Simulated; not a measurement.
# Atoms in TiCl₄

TiCl₄, monoclinic, space group P2₁/c (No. 14); a = 9.921 Å, b = 6.635 Å, c = 9.937 Å and β = 102.0°. The picture shows the structure after relaxing cell and atoms with r²SCAN.

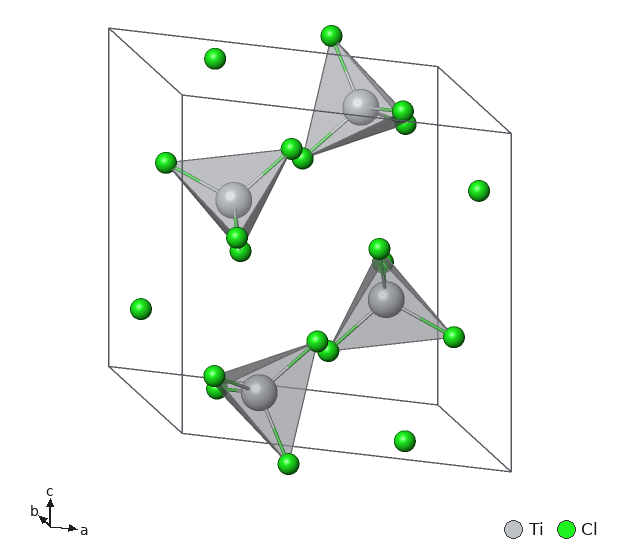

The Ti atoms sit inside the shaded polyhedra. The frame is the conventional cell. Atoms beyond the cell are drawn where they complete the neighbours of those inside.

Each Ti has four Cl neighbours, 2.17–2.18 Å away, at the corners of a regular tetrahedron. No two TiCl₄ tetrahedra have an atom in common. Each Cl is bound to one Ti. The bonds drawn end within small groups of atoms, which aren't bound to one another.

With 4 formula units in a cell of 639.7 Å³ the density is 1.97 g/cm³. The run says nothing on whether this crystal structure is the stable one.

Cost of the run (cell relaxation, r2SCAN, TiCl4, 20 atoms, k-mesh 3×4×3, cutoff 500 eV): 2.1 min of wall time on 4 threads of Intel Xeon Platinum 8375C at 2.90GHz (Ice Lake), shared host.
